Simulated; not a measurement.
# KMgF₃: zone-centre modes as displacements

KMgF₃ (space group Pm3̄m, No. 221); a = 3.989 Å. Drawn are two of the zone-centre modes. The arrows give direction and relative size of each atom's displacement. Modes computed with PBEsol by linear response, at the computed lattice constants.

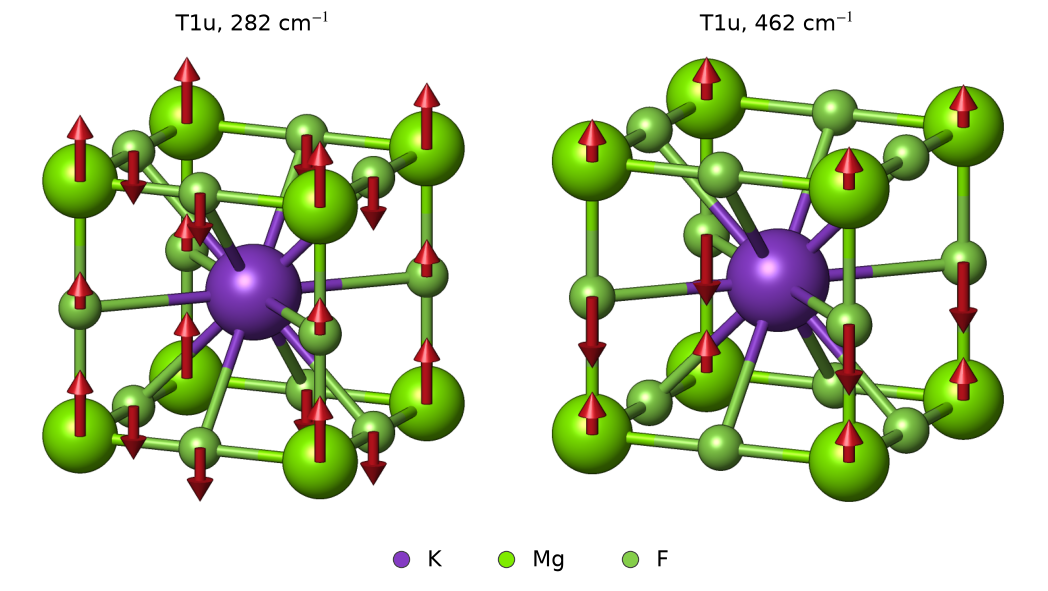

- The T1u mode at 282 cm⁻¹ is threefold, so the motion can also point elsewhere; in it F has 55 % of the kinetic energy. It absorbs infrared light.
- The T1u mode at 462 cm⁻¹ is threefold, so the motion can also point elsewhere; in it only Mg and F atoms move.
- For polar vibrations these are the transverse frequencies; the longitudinal partner, which the crystal's own electric field lifts, lies higher.

The run (DFPT phonons, PBEsol, KMgF3, 5 atoms, k-mesh 6×6×6, cutoff 1142.9 eV) took 2.3 min on 4 threads of Arm Neoverse N1, shared host.
